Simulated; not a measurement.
**Geometry relaxation, with input and output: TlF**

- system: TlF (I4/mmm, 2 atoms in the cell)
- method: DFT PBE, spin-orbit coupling, plane waves, PAW

The structure derives from an entry of the Crystallography Open Database. It belongs to a series of runs on one base structure; here: volume 22.829 Å³/atom. Figures and captions count atoms from 1; the log counts them from 0 in places.

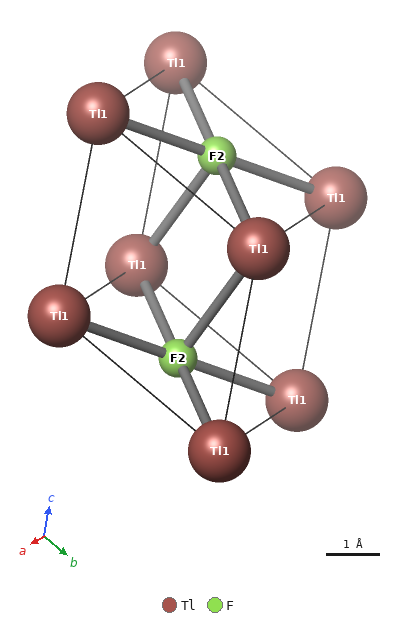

*The structure as given in the input (ball-and-stick view of the cell of the calculation, seen slightly off an axis; atoms are numbered from 1 in the order of the input). An atom can appear more than once, as a periodic image.*

Near neighbours in the periodic cell (some may lie outside the picture): Tl has 6 F at 2.83 to 2.85 Å; F has 6 Tl at 2.83 to 2.85 Å.

The input
```yaml
crystal:
  lattice:
    - [-2.0010748351, 2.0010748351, 2.8506186009]
    - [2.0010748351, -2.0010748351, 2.8506186009]
    - [2.0010748351, 2.0010748351, -2.8506186009]
  atoms:
    - { symbol: Tl, position: [0.0, 0.0, 0.0] }
    - { symbol: F, position: [0.5, 0.5, 0.0] }
basis:
  ecutwfc: 420
  ecutrho_ratio: 4
kpoints:
  mp_grid: { grid: [8, 8, 8] }
hamiltonian:
  xc: pbe
scf:
  occupations: { method: gaussian, width: 0.05 }
output:
  forces: true
  stress: true
  eigenvalues: true
  populations: true
magnetization:
  noncollinear: true
  spin_orbit: true
relax:
  f_tol: 0.01
  max_steps: 40
  cell: { stress_tol: 0.1, fix: [volume] }
```

Hardware: 4 threads of Arm Neoverse V2, 24 GiB of memory available, shared host.

Launched with:
```bash
dft run input.yaml --threads 4 --pin off --max-ram 7168MiB --backend cpu --events-out ev --progress --plain --runs-dir out
```

Log
```
Engine: dft, aarch64-unknown-linux-gnu
Pseudopotentials: kind: paw_fr
Pseudopotential: Tl, paw_fr, valence charge 13, recommended cutoff 420 eV (normal), Tl.paw#standard-fr
Pseudopotential: F, paw_fr, valence charge 7, recommended cutoff 420 eV (normal), F.paw#standard-fr
Functional definition: PBE
  parameter kappa = 0.804
  parameter beta = 0.06672455060314922
  exchange = pbe_x(kappa = kappa, mu = beta*pi^2/3)
  correlation = pbe_c(beta = beta)
non-collinear run that drives no moment, with spin-orbit: no starting moment large enough to seed its density (crystal.atoms[].spin), no starting occupations that ask for one, no magnetisation constraint and no magnetic field, so the semilocal B_xc is pinned to zero
Crystal: 2 atoms, lattice volume = 45.659 Å³
Basis set: ecut = 420 eV, 893 PW (Γ), exchange–correlation on 54×54×54 points (8 copies of the dense FFT grid, shifted against one another)
Bands: 28, of which v1, the nominal top of the filled ones, is band 20 counted from 1 (19 counted from 0)
Symmetry: 16 space group operations + 16 with time reversal
Magnetic group: BNS 139.532 (UNI 1192), of the structure as read, at distance tolerance 3.6e-5 Å
k-points: 59 of 512
Projection manifold: j_resolved (fully-relativistic pseudo-atomic orbitals)
Non-local potential: Tl, projectors of the file, l = 0: 2, l = 1: 4, l = 2: 4, l = 3: 2
Non-local potential: F, projectors of the file, l = 0: 2, l = 1: 4, l = 2: 2
PAW form: soft (Blöchl's): semilocal exchange-correlation on the pseudo side does not see the compensation charge
PAW one-centre angular grid: Tl, 590 points (default); XC on 64 Gauss nodes
PAW one-centre angular grid: F, 110 points (default); XC on 64 Gauss nodes
Initial density: superposition of atomic densities (chi_scale 0.1, normalization cell, long waves kept (reshape's long-wave potential 0.01 eV rms))
Initial wavefunctions: pseudopotential atomic-orbital guess
Functional: x = pbe(κ = 0.804, μ = 0.2195149727645171), c = pbe(β = 0.06672455060314922)
SCF iter   1: F=—  HF=-12293.433681 eV  |F-HF|=—  |Δ(HF+E_count)|=         —  Δρ=2.54e-1  dr2=2.88e1  dr2_m=0.00e0 (ungated)  ethr=3.10e-3  |M|=0.00e0 ∫|m|=0.00e0 μB  |m|>n=0.0e0 m-floor=0.0e0 τ_xc=0.0e0  β_m=0.30  ⟨swp⟩=8.4  Hψ=4718  notcnv=0  defer=8
preconditioner: auto → none  [insulator: Δε(μ)=0.277 eV  Ē_g=15.181 eV  σ=0.050 eV  W_gap=1.00  n_scr=14 (ndim 8)  ℏωp=24.6 eV  f_vac=0.000  D(μ)=0.00/eV (n_scr^D=0)  ε∞_Penn≈3.6]
SCF iter   2: F=—  HF=-12290.075835 eV  |F-HF|=—  |Δ(HF+E_count)|=    3.36e0  Δρ=1.20e-1  dr2=4.76e0  dr2_m=0.00e0 (ungated)  ethr=3.10e-3  |M|=0.00e0 ∫|m|=0.00e0 μB  |m|>n=0.0e0 m-floor=0.0e0 τ_xc=0.0e0  β_m=0.26  ⟨swp⟩=4.0  Hψ=2413  notcnv=0  defer=118
SCF iter   3: F=—  HF=-12288.872704 eV  |F-HF|=—  |Δ(HF+E_count)|=    1.20e0  Δρ=3.73e-2  dr2=5.57e-1  dr2_m=0.00e0 (ungated)  ethr=3.10e-3  |M|=0.00e0 ∫|m|=0.00e0 μB  |m|>n=0.0e0 m-floor=0.0e0 τ_xc=0.0e0  β_m=0.47  ⟨swp⟩=2.0  Hψ=1829  notcnv=0  defer=118
SCF iter   4: F=—  HF=-12288.818804 eV  |F-HF|=—  |Δ(HF+E_count)|=   5.39e-2  Δρ=2.37e-2  dr2=2.02e-1  dr2_m=0.00e0 (ungated)  ethr=2.78e-3  |M|=0.00e0 ∫|m|=0.00e0 μB  |m|>n=0.0e0 m-floor=0.0e0 τ_xc=0.0e0  β_m=0.53  ⟨swp⟩=2.0  Hψ=1829  notcnv=0  defer=118
SCF iter   5: F=—  HF=-12288.780273 eV  |F-HF|=—  |Δ(HF+E_count)|=   3.85e-2  Δρ=3.96e-3  dr2=6.07e-3  dr2_m=0.00e0 (ungated)  ethr=1.01e-3  |M|=0.00e0 ∫|m|=0.00e0 μB  |m|>n=0.0e0 m-floor=0.0e0 τ_xc=0.0e0  β_m=0.64  ⟨swp⟩=2.2  Hψ=1417  notcnv=0  defer=118
SCF iter   6: F=—  HF=-12288.780468 eV  |F-HF|=—  |Δ(HF+E_count)|=   1.95e-4  Δρ=1.33e-3  dr2=7.72e-4  dr2_m=0.00e0 (ungated)  ethr=3.03e-5  |M|=0.00e0 ∫|m|=0.00e0 μB  |m|>n=0.0e0 m-floor=0.0e0 τ_xc=0.0e0  β_m=0.80  ⟨swp⟩=2.1  Hψ=1156  notcnv=0  defer=118
SCF iter   7: F=—  HF=-12288.780331 eV  |F-HF|=—  |Δ(HF+E_count)|=   1.37e-4  Δρ=2.84e-4  dr2=4.25e-5  dr2_m=0.00e0 (ungated)  ethr=3.86e-6  |M|=0.00e0 ∫|m|=0.00e0 μB  |m|>n=0.0e0 m-floor=0.0e0 τ_xc=0.0e0  β_m=0.80  ⟨swp⟩=2.0  Hψ=891  notcnv=0  defer=118
SCF iter   8: F=—  HF=-12288.780324 eV  |F-HF|=—  |Δ(HF+E_count)|=   7.10e-6  Δρ=1.02e-4  dr2=5.68e-6  dr2_m=0.00e0 (ungated)  ethr=2.13e-7  |M|=0.00e0 ∫|m|=0.00e0 μB  |m|>n=0.0e0 m-floor=0.0e0 τ_xc=0.0e0  β_m=0.90  ⟨swp⟩=1.4  Hψ=818  notcnv=0  defer=118
SCF iter   9: F=—  HF=-12288.780322 eV  |F-HF|=—  |Δ(HF+E_count)|=   1.34e-6  Δρ=1.87e-5  dr2=2.14e-7  dr2_m=0.00e0 (ungated)  ethr=2.84e-8  |M|=0.00e0 ∫|m|=0.00e0 μB  |m|>n=0.0e0 m-floor=0.0e0 τ_xc=0.0e0  β_m=0.95  ⟨swp⟩=1.9  Hψ=904  notcnv=0  defer=118
SCF iter  10: F=-12288.780322 eV  HF=-12288.780322 eV  |F-HF|=1.46e-11  |Δ(HF+E_count)|=   5.73e-8  Δρ=2.49e-7  dr2=2.80e-11  dr2_m=0.00e0 (ungated)  ethr=5.00e-10  |M|=0.00e0 ∫|m|=0.00e0 μB  |m|>n=0.0e0 m-floor=0.0e0 τ_xc=0.0e0  ⟨swp⟩=10.4  Hψ=3484  notcnv=0
SCF 1 converged in 10 iterations: F = -12288.780322 eV  dr2 = 2.80e-11
  greatest PAW one-centre occupation: 0.968 electrons in one spin orbital (limit 2), on the Tl atom at site 0 (counted from 0), in its partial waves of l = 2
relax step   1: F+E_penalty+E_count = -12288.78032240 eV  Δ(F+E_penalty+E_count) = +0.000e0 eV  max|allowed force component| = 6.311e-30 eV/Å  Δτ_max = 0.0000 Å  P = +0.063 GPa  Ω = 45.659 Å³  fix = [volume]  reactions: volume +0.063 GPa  (10 SCF iters, dr2 threshold 1.00e-7 eV, accepted)
Projection manifold: j_resolved (fully-relativistic pseudo-atomic orbitals)
Initial density: handed on by an earlier stage of this run
Initial wavefunctions: those handed on with the density
iter 1 solved again at ethr=6.64e-8 eV; its pass at ethr=3.10e-3 eV (dr2=1.33e-5 eV) is discarded
SCF iter   1: F=—  HF=-12288.780415 eV  |F-HF|=—  |Δ(HF+E_count)|=         —  Δρ=1.45e-4  dr2=4.29e-6  dr2_m=0.00e0 (ungated)  ethr=6.64e-8  |M|=0.00e0 ∫|m|=0.00e0 μB  |m|>n=0.0e0 m-floor=0.0e0 τ_xc=0.0e0  β_m=0.30  ⟨swp⟩=3.0  Hψ=4506  notcnv=0
preconditioner: auto → none  [insulator: Δε(μ)=2.062 eV  Ē_g=15.000 eV  σ=0.050 eV  W_gap=1.00  n_scr=14 (ndim 8)  ℏωp=24.6 eV  f_vac=0.041  D(μ)=0.00/eV (n_scr^D=0)  ε∞_Penn≈3.7]
SCF iter   2: F=—  HF=-12288.780414 eV  |F-HF|=—  |Δ(HF+E_count)|=   9.71e-7  Δρ=9.55e-5  dr2=1.86e-6  dr2_m=0.00e0 (ungated)  ethr=2.14e-8  |M|=0.00e0 ∫|m|=0.00e0 μB  |m|>n=0.0e0 m-floor=0.0e0 τ_xc=0.0e0  β_m=0.59  ⟨swp⟩=1.0  Hψ=826  notcnv=0
SCF iter   3: F=-12288.780413 eV  HF=-12288.780413 eV  |F-HF|=8.95e-9  |Δ(HF+E_count)|=   6.86e-7  Δρ=6.99e-6  dr2=1.17e-8  dr2_m=0.00e0 (ungated)  ethr=2.36e-10  |M|=0.00e0 ∫|m|=0.00e0 μB  |m|>n=0.0e0 m-floor=0.0e0 τ_xc=0.0e0  ⟨swp⟩=2.4  Hψ=3101  notcnv=0
SCF 2 converged in 3 iterations: F = -12288.780413 eV  dr2 = 1.17e-8
relax step   2: F+E_penalty+E_count = -12288.78041308 eV  Δ(F+E_penalty+E_count) = -9.068e-5 eV  max|allowed force component| = 1.134e-29 eV/Å  Δτ_max = 0.0000 Å  P = +0.061 GPa  Ω = 45.659 Å³  energy of the carried Pulay correction = -4.248e-7 eV  fix = [volume]  reactions: volume +0.061 GPa  (3 SCF iters, dr2 threshold 4.73e-8 eV, accepted)
Projection manifold: j_resolved (fully-relativistic pseudo-atomic orbitals)
Initial wavefunctions: pseudopotential atomic-orbital guess (no wavefunctions were taken with the density)
iter 1 solved again at ethr=1.12e-7 eV; its pass at ethr=3.10e-3 eV (dr2=2.24e-5 eV) is discarded
SCF iter   1: F=—  HF=-12288.780402 eV  |F-HF|=—  |Δ(HF+E_count)|=         —  Δρ=1.53e-5  dr2=2.36e-8  dr2_m=0.00e0 (ungated)  ethr=1.12e-7  |M|=0.00e0 ∫|m|=0.00e0 μB  |m|>n=0.0e0 m-floor=0.0e0 τ_xc=0.0e0  β_m=0.30  ⟨swp⟩=3.3  Hψ=6700  notcnv=0
SCF iter   2: F=—  HF=-12288.780401 eV  |F-HF|=—  |Δ(HF+E_count)|=   1.15e-6  Δρ=9.59e-6  dr2=5.67e-9  dr2_m=0.00e0 (ungated)  ethr=1.18e-10  |M|=0.00e0 ∫|m|=0.00e0 μB  |m|>n=0.0e0 m-floor=0.0e0 τ_xc=0.0e0  β_m=0.34  ⟨swp⟩=2.0  Hψ=1250  notcnv=0
SCF iter   3: F=—  HF=-12288.780401 eV  |F-HF|=—  |Δ(HF+E_count)|=   1.04e-8  Δρ=6.15e-6  dr2=2.12e-9  dr2_m=0.00e0 (ungated)  ethr=2.83e-11  |M|=0.00e0 ∫|m|=0.00e0 μB  |m|>n=0.0e0 m-floor=0.0e0 τ_xc=0.0e0  β_m=0.57  ⟨swp⟩=1.4  Hψ=911  notcnv=0
SCF iter   4: F=-12288.780401 eV  HF=-12288.780401 eV  |F-HF|=4.18e-11  |Δ(HF+E_count)|=   8.64e-9  Δρ=3.31e-7  dr2=8.68e-12  dr2_m=0.00e0 (ungated)  ethr=1.00e-12  |M|=0.00e0 ∫|m|=0.00e0 μB  |m|>n=0.0e0 m-floor=0.0e0 τ_xc=0.0e0  ⟨swp⟩=2.3  Hψ=3115  notcnv=0
SCF 3 converged in 4 iterations: F = -12288.780401 eV  dr2 = 8.68e-12
relax step   3: F+E_penalty+E_count = -12288.78040083 eV  Δ(F+E_penalty+E_count) = +1.226e-5 eV  max|allowed force component| = 1.178e-29 eV/Å  Δτ_max = 0.0000 Å  P = +0.060 GPa  Ω = 45.659 Å³  fix = [volume]  reactions: volume +0.060 GPa  stress off target by 8.05e-2 GPa on what of the cell is left free  SCF on the basis re-selected at this cell (its energy is not comparable with the rows above)  (4 SCF iters)
```

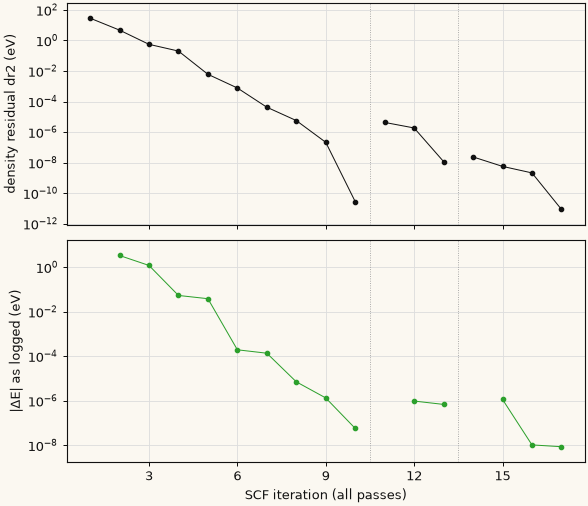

*Convergence of the self-consistent field: density residual dr2 and size of the energy change against the SCF iteration. The dotted lines part the SCF passes of the relaxation: geometry steps, rejected trials and re-solves on a re-selected basis.*

The passes take 10, 3 and 4 iterations.

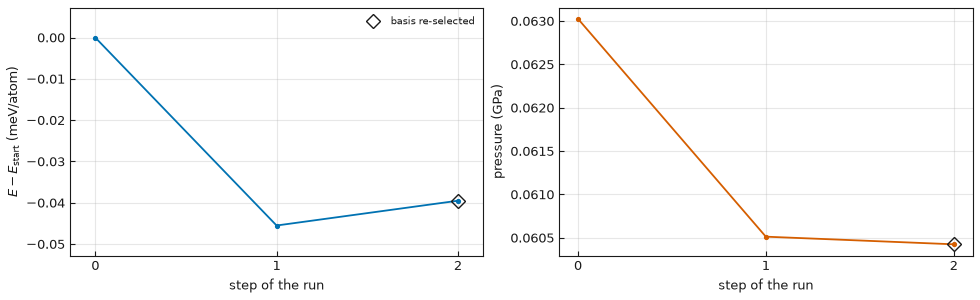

*Progress of the relaxation, step by step (the first geometry is step 0 here and step 1 in the log).*

The energy falls by next to nothing (0.0 meV per atom) in 1 geometry step. All forces vanish by symmetry, so only the cell relaxes. Pressure: 0.06 GPa at the start and 0.06 GPa at the end. The atoms keep their places relative to the cell (all moves are under 0.005 Å). A last SCF at the same geometry on a re-selected plane-wave basis shifts the energy by +0.0 meV per atom.

```
basis re-selected at this cell: Δ(F+E_penalty+E_count) = +1.226e-5 eV, ΔP = -0.000 GPa vs the last step (what re-selecting the basis moved, of the pressure what is left beyond the Pulay correction that the steps carried, after the strain that the cell walked since its last selection, with what the two solves' SCF thresholds leave and, on support functions, any second-order correction that the steps lacked; it is no measure of the basis error at this ecutwfc). This SCF's stress stands 8.05e-2 GPa from its target on what of the cell is left free (relax.cell.stress_tol is 1.00e-1 GPa) and its largest allowed force component is 1.18e-29 eV/Å (relax.f_tol is 1.00e-2 eV/Å): within both
SCF converged after 4 iterations
Magnetization: |M| = 0.0000 μB,  M = (+0.0000, +0.0000, +0.0000) μB
Absolute magnetization: 0.0000 μB (∫|m|)
  site 0: m = (+0.0000, +0.0000, +0.0000) μB, |m| = 0.0000 μB  (R = 1.17 Å)
  site 1: m = (+0.0000, +0.0000, +0.0000) μB, |m| = 0.0000 μB  (R = 1.17 Å)
Free energy (F): -12288.780401 eV
Harris-Foulkes:  -12288.780401 eV  (|F-HF|=4.18e-11)
Internal energy: -12288.780401 eV  (E = F + TS)
E sigma→0 (E₀):  -12288.780401 eV
Fermi energy:    5.797661 eV
--- Per-component energies (eV) ---
  E_band       = -58.664386
  E_kinetic    = 537.299224
  E_local      = -1566.725045  (includes V_loc(G=0)·N_el)
  E_nonlocal   = 390.307173
  E_hartree    = 579.473210
  E_xc         = -310.991047
  E_vxc        = -244.734788  (∫ρ·V_xc dr)
  E_paw        = -10398.112124  (= ΣΔE_a)
  E_vpaw       = -333.759469  (= ΣTr[D̂ρ^β])
  E_aug_tail   = 0.002081  (compensation charges beyond the density's cutoff)
  E_ewald      = -1520.033873
  E_smearing   = -0.000000  (= −TS)
  E_closure    = 0.000000  (closes the sum)
  Σ components = -12288.780401   (vs F -12288.780401, Δ=0.00e0)
--- Forces (eV/Å), atoms counted from 1 ---
  atom   1  Tl     0.00000000     0.00000000     0.00000000
  atom   2  F      0.00000000     0.00000000    -0.00000000
  max |Σ_I F_I| component: 2.69e-29 eV/Å
--- Stress (GPa, compression-positive) ---
        0.100679       0.000000       0.000000
        0.000000       0.100679      -0.000000
        0.000000       0.000000      -0.020085
  P = ⅓ Tr σ = 0.0604 GPa (0.604 kbar)
--- Band table (eV; the first three rows and the last of 59) ---
  k-point 0: bands = ["-15.9372", "-15.9372", "-5.8557", "-5.8557", "-5.8539", "-5.8539", "-3.7204", "-3.7204", "-3.6500", "-3.6500", "-3.6467", "-3.6467", "0.1218", "0.1218", "2.4811", "2.4811", "2.5717", "2.5717", "2.5788", "2.5788", "12.3108", "12.3108", "15.0588", "15.0588", "15.0942", "15.0942", "17.1484", "17.1484"]
  k-point 1: bands = ["-15.9265", "-15.9265", "-5.8529", "-5.8529", "-5.8507", "-5.8507", "-3.7108", "-3.7108", "-3.6624", "-3.6624", "-3.6409", "-3.6409", "0.0940", "0.0940", "2.4745", "2.4745", "2.5467", "2.5467", "2.9444", "2.9444", "11.4612", "11.4612", "13.5283", "13.5283", "14.1787", "14.1787", "15.8289", "15.8289"]
  k-point 2: bands = ["-15.9046", "-15.9046", "-5.8464", "-5.8464", "-5.8302", "-5.8302", "-3.6996", "-3.6996", "-3.6608", "-3.6608", "-3.6047", "-3.6047", "0.2619", "0.2619", "2.3706", "2.3706", "2.4552", "2.4552", "3.5140", "3.5140", "9.7124", "9.7124", "12.0456", "12.0456", "13.0834", "13.0834", "14.6961", "14.6961"]
  k-point 58: bands = ["-15.8838", "-15.8838", "-5.8372", "-5.8372", "-5.7678", "-5.7678", "-3.6964", "-3.6964", "-3.5739", "-3.5739", "-3.5282", "-3.5282", "1.5538", "1.5538", "2.1826", "2.1826", "2.2815", "2.2815", "2.3334", "2.3334", "8.5836", "8.5836", "11.2074", "11.2074", "12.2884", "12.2884", "13.8472", "13.8472"]
--- Relaxed structure (2 steps of the walk, 2 accepted, 1 SCFs on fresh bases) ---
  F+E_penalty+E_count = -12288.78040083 eV   max|allowed force component| = 1.178e-29 eV/Å   (the final SCF, on the basis selected at the relaxed cell)
  cell:  # Å, volume = 45.6589 Å³
    - [-2.0031105779237564, 2.0031105779237564, 2.8448274303155614]
    - [2.0031105779237564, -2.0031105779237564, 2.8448274303155614]
    - [2.0031105779237564, 2.0031105779237564, -2.8448274303155614]
  atoms:
    - { symbol: Tl, position: [1.8797807341589715e-37, -1.6448081423891e-36, -1.4568300689732029e-36] }
    - { symbol: F, position: [0.5, 0.5, 3.0339636870896206e-34] }
--- Löwdin populations: 2 sites ---
  site symbol       q [e]
     0     Tl     12.4566
     1      F      7.5124
  spilling = 0.001551 (of n_electrons = 20.000000)
```

File populations.tsv
```
# site	symbol	l	j	q
# orbitals = lowdin
# n_electrons = 20.000000
# spilling = 0.001551
0	Tl	0_6S	0.5	1.802167
0	Tl	1_6P	0.5	0.217572
0	Tl	1_6P	1.5	0.445980
0	Tl	2_5D	1.5	3.996859
0	Tl	2_5D	2.5	5.993992
1	F	0_2S	0.5	1.923700
1	F	1_2P	0.5	1.871937
1	F	1_2P	1.5	3.716767
```

Trajectory as extended XYZ (Å, eV, eV/Å), 3 frames, from step=1 to step=3
```
2
Lattice="-2.0011 2.0011 2.8506 2.0011 -2.0011 2.8506 2.0011 2.0011 -2.8506" Properties=species:S:1:pos:R:3:forces:R:3 step=1 energy=-12288.78032 pressure_GPa=0.06
Tl    0.0000    0.0000    0.0000    0.0000   0.0000   0.0000
F     0.0000    0.0000    2.8506    0.0000   0.0000   0.0000
2
Lattice="-2.0031 2.0031 2.8448 2.0031 -2.0031 2.8448 2.0031 2.0031 -2.8448" Properties=species:S:1:pos:R:3:forces:R:3 step=2 energy=-12288.78041 pressure_GPa=0.06
Tl    0.0000    0.0000    0.0000    0.0000   0.0000   0.0000
F     0.0000    0.0000    2.8448    0.0000   0.0000   0.0000
2
Lattice="-2.0031 2.0031 2.8448 2.0031 -2.0031 2.8448 2.0031 2.0031 -2.8448" Properties=species:S:1:pos:R:3:forces:R:3 step=3 energy=-12288.78040 pressure_GPa=0.06
Tl    0.0000    0.0000    0.0000    0.0000   0.0000   0.0000
F     0.0000    0.0000    2.8448    0.0000   0.0000   0.0000
```

Summary

| quantity | value |
| --- | --- |
| outcome | converged |
| space group (tolerance 0.01 Å) | I4/mmm (139) |
| electrons treated | 20 |
| free energy | −12288.7804 eV |
| Fermi energy | 5.798 eV |
| gap on the k-point mesh | 2.06 eV |
| net moment of the cell | 0.00 μB |
| integrated absolute moment | 0.00 μB |
| pressure | 0.06 GPa |
| final volume | 45.66 Å³ |
| largest force (length of the vector) at the end | under 0.001 eV/Å |
| final cell | a = 4.015 Å, b = 4.015 Å, c = 4.015 Å, α = 120.14°, β = 120.14°, γ = 89.76° |
| wall time | 8.1 s (CPU time 31 s) |
| peak memory | 0.53 GiB |
